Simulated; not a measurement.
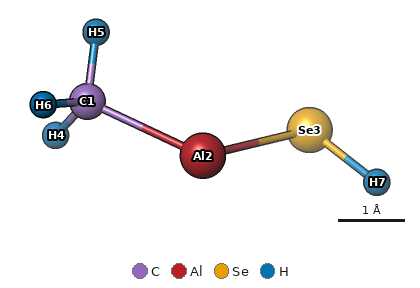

Fig. 1: The starting structure (ball-and-stick view, seen at a tilt; atoms are numbered from 1 in the order of the input). Sticks mark near contacts. Bond lengths as drawn: Al–C 1.97 Å, Al–Se 2.34 Å, C–H 1.09 to 1.10 Å and H–Se 1.47 Å.

# Molecular dynamics, with input and output: CH4AlSe (part 1 of 2)

- system: CH4AlSe, multiplicity 2, SMILES [CH3][Al][SeH]
- method: UKS revPBE/def2-SVP

The geometry comes from this level: PBE0-D4/def2-TZVP. Figures and captions count atoms from 1; the log counts them from 0 in places.

Input file:
```yaml
crystal:
  periodic: [false, false, false]
  atoms:
    - {symbol: C, position_ang: [-1.164250, 0.374926, -0.315880]}
    - {symbol: Al, position_ang: [0.169670, -0.590393, 0.757429]}
    - {symbol: Se, position_ang: [2.387243, -0.335758, 0.041059]}
    - {symbol: H, position_ang: [-1.246563, -0.096938, -1.300678]}
    - {symbol: H, position_ang: [-0.841228, 1.409829, -0.466609]}
    - {symbol: H, position_ang: [-2.154531, 0.381735, 0.142597]}
    - {symbol: H, position_ang: [2.910959, -1.211501, 1.096282]}
basis:
  gaussian: {orbitals: def2-SVP}
magnetization: {spin_polarized: true, initial_magnetization: 1}
hamiltonian: {xc: {name: revPBE}}
md: {timestep: 1 fs, n_steps: 50, ensemble: nvt_nose_hoover, temperature: 700, initial_velocities: maxwell_boltzmann, seed: 9}
```

Command:
```bash
dft run in.yaml --threads 4 --pin off --events-out ev --progress --plain --max-ram 10444MiB
```

Output:
```
Functional definition: revPBE
  name "revPBE"
  cite "Zhang & Yang, Phys. Rev. Lett. 80, 890 (1998) doi:10.1103/PhysRevLett.80.890"
  cite "Perdew, Burke & Ernzerhof, Phys. Rev. Lett. 77, 3865 (1996) doi:10.1103/PhysRevLett.77.3865"
  parameter kappa = 1.245
  parameter beta = 0.06672455060314922
  exchange = pbe_x(kappa = kappa, mu = beta*pi^2/3)
  correlation = pbe_c(beta = beta)
929 factors; their error is unknown
mean field evaluation 1: about -73022.9948 eV, gradient 3.9e1 eV
mean field evaluation 2: about -73002.3458 eV, gradient 6.2e1 eV
mean field evaluation 4: about -73030.9436 eV, gradient 5.6e0 eV
mean field evaluation 8: about -73031.1632 eV, gradient 1.6e-1 eV
mean field evaluation 16: about -73031.0438 eV, gradient 1.1e-4 eV
mean field -73031.04382601 eV, -2683.8413583866 hartree, gradient 3.1e-5 eV, S^2 0.752279; 0 other end points of the search recorded, 0 dependent functions left out
the calculation of the forces begins
reference -73031.04387037 eV, -2683.8413600168 hartree; 29, 28 occupied and 55, 56 virtual orbitals, 929 factors
md step     0: t =     0.00 fs  T =   700.0 K  F+E_penalty+E_count = -73031.04382601 eV  E_kin = 0.452410 eV  conserved = -73030.59141602 eV  (29 SCF iters)
these checks for a lower state are left out or cut short: starts, cluster_reference, orbital_swaps, neighbouring_geometries, increment
929 factors; their error is unknown
mean field -73031.02450943 eV, -2683.8406485154 hartree, gradient 1.7e-5 eV, S^2 0.752267; 0 other end points of the search recorded, 0 dependent functions left out
the calculation of the forces begins
reference -73031.02455379 eV, -2683.8406501455 hartree; 29, 28 occupied and 55, 56 virtual orbitals, 929 factors
md step     1: t =     1.00 fs  T =   672.5 K  F+E_penalty+E_count = -73031.02450943 eV  E_kin = 0.434613 eV  conserved = -73030.58989640 eV  (30 SCF iters)
[... from here on the SCF iterations and repeated set-up lines of each step are left out, up to the last step ...]
md step     2: t =     2.00 fs  T =   601.4 K  F+E_penalty+E_count = -73030.97785954 eV  E_kin = 0.388678 eV  conserved = -73030.58918617 eV  (30 SCF iters)
md step     3: t =     3.00 fs  T =   504.3 K  F+E_penalty+E_count = -73030.91506453 eV  E_kin = 0.325937 eV  conserved = -73030.58914563 eV  (30 SCF iters)
md step     4: t =     4.00 fs  T =   390.4 K  F+E_penalty+E_count = -73030.84035956 eV  E_kin = 0.252329 eV  conserved = -73030.58807608 eV  (31 SCF iters)
md step     5: t =     5.00 fs  T =   286.1 K  F+E_penalty+E_count = -73030.77129055 eV  E_kin = 0.184931 eV  conserved = -73030.58644406 eV  (31 SCF iters)
md step     6: t =     6.00 fs  T =   227.8 K  F+E_penalty+E_count = -73030.73274816 eV  E_kin = 0.147198 eV  conserved = -73030.58568472 eV  (30 SCF iters)
md step     7: t =     7.00 fs  T =   232.8 K  F+E_penalty+E_count = -73030.73653260 eV  E_kin = 0.150442 eV  conserved = -73030.58628956 eV  (31 SCF iters)
md step     8: t =     8.00 fs  T =   287.5 K  F+E_penalty+E_count = -73030.77331559 eV  E_kin = 0.185797 eV  conserved = -73030.58781294 eV  (31 SCF iters)
md step     9: t =     9.00 fs  T =   356.1 K  F+E_penalty+E_count = -73030.81918362 eV  E_kin = 0.230119 eV  conserved = -73030.58950178 eV  (31 SCF iters)
md step    10: t =    10.00 fs  T =   400.6 K  F+E_penalty+E_count = -73030.84856567 eV  E_kin = 0.258903 eV  conserved = -73030.59029204 eV  (29 SCF iters)
md step    11: t =    11.00 fs  T =   407.2 K  F+E_penalty+E_count = -73030.85155925 eV  E_kin = 0.263168 eV  conserved = -73030.58924763 eV  (30 SCF iters)
md step    12: t =    12.00 fs  T =   399.0 K  F+E_penalty+E_count = -73030.84477332 eV  E_kin = 0.257889 eV  conserved = -73030.58799020 eV  (29 SCF iters)
md step    13: t =    13.00 fs  T =   399.2 K  F+E_penalty+E_count = -73030.84578028 eV  E_kin = 0.258002 eV  conserved = -73030.58915298 eV  (31 SCF iters)
md step    14: t =    14.00 fs  T =   386.3 K  F+E_penalty+E_count = -73030.83883592 eV  E_kin = 0.249692 eV  conserved = -73030.59080630 eV  (31 SCF iters)
md step    15: t =    15.00 fs  T =   328.9 K  F+E_penalty+E_count = -73030.80061936 eV  E_kin = 0.212537 eV  conserved = -73030.59002647 eV  (32 SCF iters)
md step    16: t =    16.00 fs  T =   240.9 K  F+E_penalty+E_count = -73030.74119305 eV  E_kin = 0.155674 eV  conserved = -73030.58770804 eV  (32 SCF iters)
md step    17: t =    17.00 fs  T =   171.3 K  F+E_penalty+E_count = -73030.69438498 eV  E_kin = 0.110708 eV  conserved = -73030.58606054 eV  (31 SCF iters)
md step    18: t =    18.00 fs  T =   157.8 K  F+E_penalty+E_count = -73030.68549090 eV  E_kin = 0.101975 eV  conserved = -73030.58607104 eV  (30 SCF iters)
md step    19: t =    19.00 fs  T =   201.4 K  F+E_penalty+E_count = -73030.71482154 eV  E_kin = 0.130153 eV  conserved = -73030.58743015 eV  (31 SCF iters)
md step    20: t =    20.00 fs  T =   271.9 K  F+E_penalty+E_count = -73030.76178135 eV  E_kin = 0.175749 eV  conserved = -73030.58908846 eV  (31 SCF iters)
md step    21: t =    21.00 fs  T =   333.8 K  F+E_penalty+E_count = -73030.80179676 eV  E_kin = 0.215709 eV  conserved = -73030.58954471 eV  (31 SCF iters)
md step    22: t =    22.00 fs  T =   379.1 K  F+E_penalty+E_count = -73030.82920894 eV  E_kin = 0.245041 eV  conserved = -73030.58812074 eV  (30 SCF iters)
md step    23: t =    23.00 fs  T =   434.6 K  F+E_penalty+E_count = -73030.86387474 eV  E_kin = 0.280914 eV  conserved = -73030.58750635 eV  (30 SCF iters)
md step    24: t =    24.00 fs  T =   507.7 K  F+E_penalty+E_count = -73030.91277197 eV  E_kin = 0.328136 eV  conserved = -73030.58989117 eV  (31 SCF iters)
md step    25: t =    25.00 fs  T =   553.4 K  F+E_penalty+E_count = -73030.94320171 eV  E_kin = 0.357690 eV  conserved = -73030.59158785 eV  (31 SCF iters)
md step    26: t =    26.00 fs  T =   538.2 K  F+E_penalty+E_count = -73030.93096262 eV  E_kin = 0.347844 eV  conserved = -73030.59005523 eV  (30 SCF iters)
md step    27: t =    27.00 fs  T =   490.7 K  F+E_penalty+E_count = -73030.89687191 eV  E_kin = 0.317134 eV  conserved = -73030.58750413 eV  (31 SCF iters)
md step    28: t =    28.00 fs  T =   465.3 K  F+E_penalty+E_count = -73030.87854809 eV  E_kin = 0.300733 eV  conserved = -73030.58637210 eV  (31 SCF iters)
md step    29: t =    29.00 fs  T =   488.1 K  F+E_penalty+E_count = -73030.89327613 eV  E_kin = 0.315439 eV  conserved = -73030.58720595 eV  (30 SCF iters)
md step    30: t =    30.00 fs  T =   539.4 K  F+E_penalty+E_count = -73030.92757977 eV  E_kin = 0.348624 eV  conserved = -73030.58922057 eV  (30 SCF iters)
md step    31: t =    31.00 fs  T =   572.3 K  F+E_penalty+E_count = -73030.94945829 eV  E_kin = 0.369909 eV  conserved = -73030.59080404 eV  (30 SCF iters)
md step    32: t =    32.00 fs  T =   552.3 K  F+E_penalty+E_count = -73030.93477224 eV  E_kin = 0.356970 eV  conserved = -73030.59007469 eV  (30 SCF iters)
md step    33: t =    33.00 fs  T =   497.5 K  F+E_penalty+E_count = -73030.89537842 eV  E_kin = 0.321520 eV  conserved = -73030.58709756 eV  (31 SCF iters)
md step    34: t =    34.00 fs  T =   468.0 K  F+E_penalty+E_count = -73030.87428983 eV  E_kin = 0.302456 eV  conserved = -73030.58598335 eV  (30 SCF iters)
md step    35: t =    35.00 fs  T =   484.0 K  F+E_penalty+E_count = -73030.88682160 eV  E_kin = 0.312824 eV  conserved = -73030.58906696 eV  (30 SCF iters)
md step    36: t =    36.00 fs  T =   487.3 K  F+E_penalty+E_count = -73030.89060833 eV  E_kin = 0.314958 eV  conserved = -73030.59168101 eV  (31 SCF iters)
md step    37: t =    37.00 fs  T =   423.5 K  F+E_penalty+E_count = -73030.84734642 eV  E_kin = 0.273729 eV  conserved = -73030.59057092 eV  (31 SCF iters)
md step    38: t =    38.00 fs  T =   311.1 K  F+E_penalty+E_count = -73030.77103297 eV  E_kin = 0.201087 eV  conserved = -73030.58766488 eV  (31 SCF iters)
md step    39: t =    39.00 fs  T =   212.3 K  F+E_penalty+E_count = -73030.70455986 eV  E_kin = 0.137226 eV  conserved = -73030.58561891 eV  (31 SCF iters)
md step    40: t =    40.00 fs  T =   174.3 K  F+E_penalty+E_count = -73030.67949550 eV  E_kin = 0.112641 eV  conserved = -73030.58557562 eV  (30 SCF iters)
md step    41: t =    41.00 fs  T =   199.0 K  F+E_penalty+E_count = -73030.69672850 eV  E_kin = 0.128609 eV  conserved = -73030.58728217 eV  (31 SCF iters)
md step    42: t =    42.00 fs  T =   248.3 K  F+E_penalty+E_count = -73030.73014732 eV  E_kin = 0.160476 eV  conserved = -73030.58938624 eV  (31 SCF iters)
md step    43: t =    43.00 fs  T =   276.8 K  F+E_penalty+E_count = -73030.74843697 eV  E_kin = 0.178905 eV  conserved = -73030.58991851 eV  (31 SCF iters)
md step    44: t =    44.00 fs  T =   275.8 K  F+E_penalty+E_count = -73030.74503388 eV  E_kin = 0.178228 eV  conserved = -73030.58792457 eV  (31 SCF iters)
md step    45: t =    45.00 fs  T =   286.4 K  F+E_penalty+E_count = -73030.74916017 eV  E_kin = 0.185073 eV  conserved = -73030.58597446 eV  (30 SCF iters)
md step    46: t =    46.00 fs  T =   343.1 K  F+E_penalty+E_count = -73030.78671464 eV  E_kin = 0.221760 eV  conserved = -73030.58773039 eV  (30 SCF iters)
md step    47: t =    47.00 fs  T =   410.3 K  F+E_penalty+E_count = -73030.83227280 eV  E_kin = 0.265171 eV  conserved = -73030.59096930 eV  (31 SCF iters)
md step    48: t =    48.00 fs  T =   423.0 K  F+E_penalty+E_count = -73030.83951935 eV  E_kin = 0.273400 eV  conserved = -73030.59122218 eV  (31 SCF iters)
md step    49: t =    49.00 fs  T =   371.8 K  F+E_penalty+E_count = -73030.80280120 eV  E_kin = 0.240268 eV  conserved = -73030.58883949 eV  (31 SCF iters)
these checks for a lower state are left out or cut short: starts, cluster_reference, orbital_swaps, neighbouring_geometries, increment
929 factors; their error is unknown
mean field -73030.75625537 eV, -2683.8307903603 hartree, gradient 1.4e-5 eV, S^2 0.752459; 0 other end points of the search recorded, 0 dependent functions left out
the calculation of the forces begins
reference -73030.75629943 eV, -2683.8307919796 hartree; 29, 28 occupied and 55, 56 virtual orbitals, 929 factors
929 factors; their error is unknown
mean field evaluation 416: about -73030.8734 eV, gradient 5.8e-1 eV
mean field -73030.75625537 eV, -2683.8307903603 hartree, gradient 1.4e-5 eV, S^2 0.752459; 1 other end points of the search recorded, 0 dependent functions left out
the calculation of the forces begins
reference -73030.75629943 eV, -2683.8307919796 hartree; 29, 28 occupied and 55, 56 virtual orbitals, 929 factors
md step    50: t =    50.00 fs  T =   304.9 K  F+E_penalty+E_count = -73030.75625537 eV  E_kin = 0.197077 eV  conserved = -73030.58653422 eV  (30 SCF iters)
```

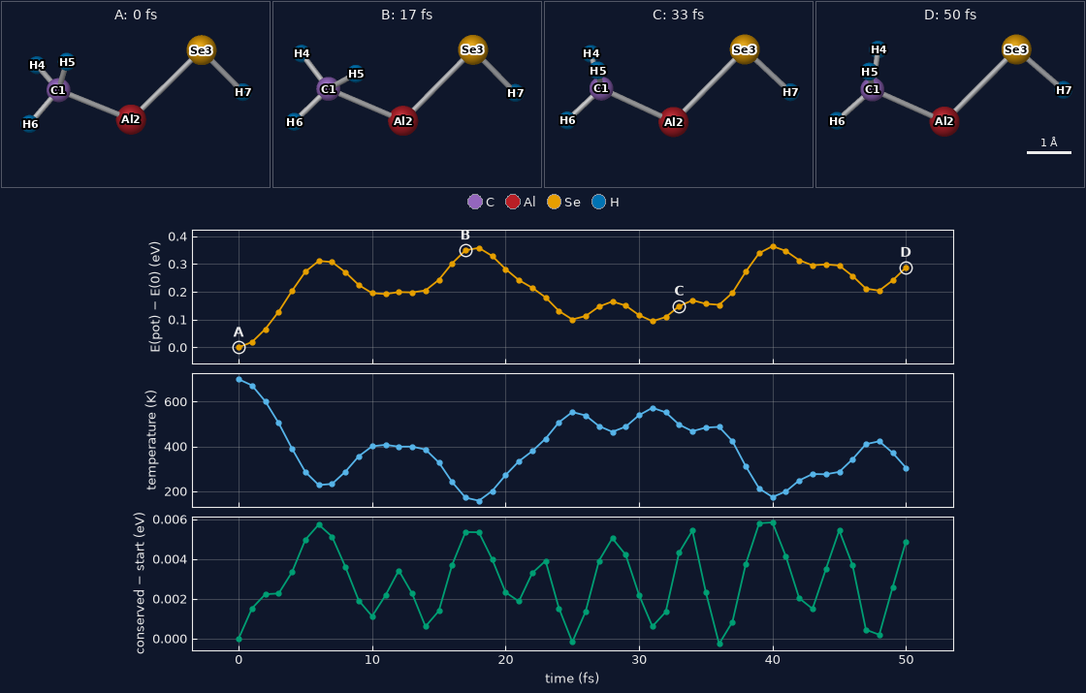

Fig. 2: Frames of the molecular dynamics (ball-and-stick, seen at a tilt) above the curves, on which the letters mark them. The trajectory kept here has 51 frames over 50 fs. The temperature starts at 700 K, ranges from 158 to 700 K and averages 400 K over the second half. The potential energy ends 0.288 eV above its first value. The conserved quantity stays within 0.0061 eV. After an unweighted best fit of the last frame on the first, the root-mean-square displacement is 0.31 Å, and H4 has moved furthest (0.51 Å).

```
Total energy: -73030.75629943 eV, -2683.8307919796 hartree
Atom 0 at    -1.179452     0.414530    -0.312930 Å, force     0.572728    -0.627804    -0.826412 eV/Å
Atom 1 at     0.124993    -0.591670     0.800960 Å, force     0.435560     0.222780     0.328631 eV/Å
Atom 2 at     2.399712    -0.341030     0.026819 Å, force    -0.081584    -0.068723     0.232629 eV/Å
Atom 3 at    -0.561731     0.114811    -1.270897 Å, force    -1.474220     0.290302     0.821511 eV/Å
Atom 4 at    -1.225790     1.538673    -0.323596 Å, force    -0.139869    -0.618645     0.255376 eV/Å
Atom 5 at    -2.184030    -0.121478    -0.183448 Å, force     0.879914     0.749261    -0.644871 eV/Å
Atom 6 at     3.040360    -1.073556     1.164807 Å, force    -0.192530     0.052828    -0.166864 eV/Å
Dipole moment:    -0.244960    -0.037775     0.103642 e Å
```

Trajectory as extended XYZ (Å, eV, eV/Å), 28 of the 51 frames kept, from step=0 to step=50:
```
7
Properties=species:S:1:pos:R:3:forces:R:3 step=0 time_fs=0.0 energy=-73031.04383 temperature=700.0
C    -1.1643    0.3749   -0.3159    0.1358  -0.1178   0.1471
Al    0.1697   -0.5904    0.7574   -0.0156  -0.2077   0.2815
Se    2.3872   -0.3358    0.0411    0.1680   0.2404  -0.3435
H    -1.2466   -0.0969   -1.3007   -0.0557  -0.2414  -0.5109
H    -0.8412    1.4098   -0.4666    0.1539   0.5436  -0.0801
H    -2.1545    0.3817    0.1426   -0.5412   0.0109   0.2345
H     2.9110   -1.2115    1.0963    0.1549  -0.2281   0.2714
7
Properties=species:S:1:pos:R:3:forces:R:3 step=2 time_fs=2.0 energy=-73030.97786 temperature=601.4
C    -1.1678    0.3530   -0.3203    0.3662   1.7609   0.4205
Al    0.1706   -0.5891    0.7619   -0.0312  -0.1882   0.2381
Se    2.3870   -0.3355    0.0402    0.3722  -0.1337   0.0886
H    -1.2146    0.0209   -1.3505   -0.3755  -0.6683  -0.7699
H    -0.8506    1.4357   -0.4536    0.1512  -0.4990   0.2670
H    -2.1518    0.4660    0.1576   -0.4226  -0.4090  -0.0833
H     2.9190   -1.2301    1.1166   -0.0602   0.1373  -0.1610
7
Properties=species:S:1:pos:R:3:forces:R:3 step=4 time_fs=4.0 energy=-73030.84036 temperature=390.4
C    -1.1703    0.3364   -0.3237   -0.1623   2.3925  -0.4931
Al    0.1714   -0.5881    0.7667   -0.0703  -0.1784   0.1738
Se    2.3870   -0.3353    0.0394    0.4980  -0.3779   0.3662
H    -1.1965    0.1146   -1.4255   -0.4904  -0.5478   0.5192
H    -0.8538    1.4443   -0.4309    0.2701  -0.8689   0.4136
H    -2.1641    0.5347    0.1691    0.1529  -0.7946  -0.5427
H     2.9250   -1.2438    1.1311   -0.1980   0.3752  -0.4370
7
Properties=species:S:1:pos:R:3:forces:R:3 step=6 time_fs=6.0 energy=-73030.73275 temperature=227.8
C    -1.1733    0.3274   -0.3286   -0.4922   2.2260  -1.1914
Al    0.1722   -0.5874    0.7718   -0.1492  -0.1762   0.0849
Se    2.3873   -0.3354    0.0388    0.4750  -0.3752   0.3499
H    -1.1969    0.1869   -1.4818   -0.4663  -0.5621   1.4570
H    -0.8465    1.4214   -0.3928    0.4819  -0.4832   0.3845
H    -2.1715    0.5734    0.1607    0.3395  -0.9991  -0.6677
H     2.9238   -1.2437    1.1296   -0.1888   0.3698  -0.4174
7
Properties=species:S:1:pos:R:3:forces:R:3 step=7 time_fs=7.0 energy=-73030.73653 temperature=232.8
C    -1.1754    0.3256   -0.3323   -0.4679   1.8751  -1.2290
Al    0.1725   -0.5871    0.7744   -0.2055  -0.1759   0.0301
Se    2.3875   -0.3354    0.0385    0.4063  -0.2786   0.2289
H    -1.2039    0.2151   -1.4906   -0.4093  -0.6137   1.4896
H    -0.8364    1.4017   -0.3680    0.5979  -0.0914   0.3408
H    -2.1705    0.5787    0.1469    0.2062  -0.9887  -0.5665
H     2.9204   -1.2382    1.1227   -0.1277   0.2732  -0.2940
```

Run time: the run behind this (7 atoms in its input) took 50 s on 4 threads of Arm Neoverse V1. The host was shared, so the time is rough. The program was a development build.
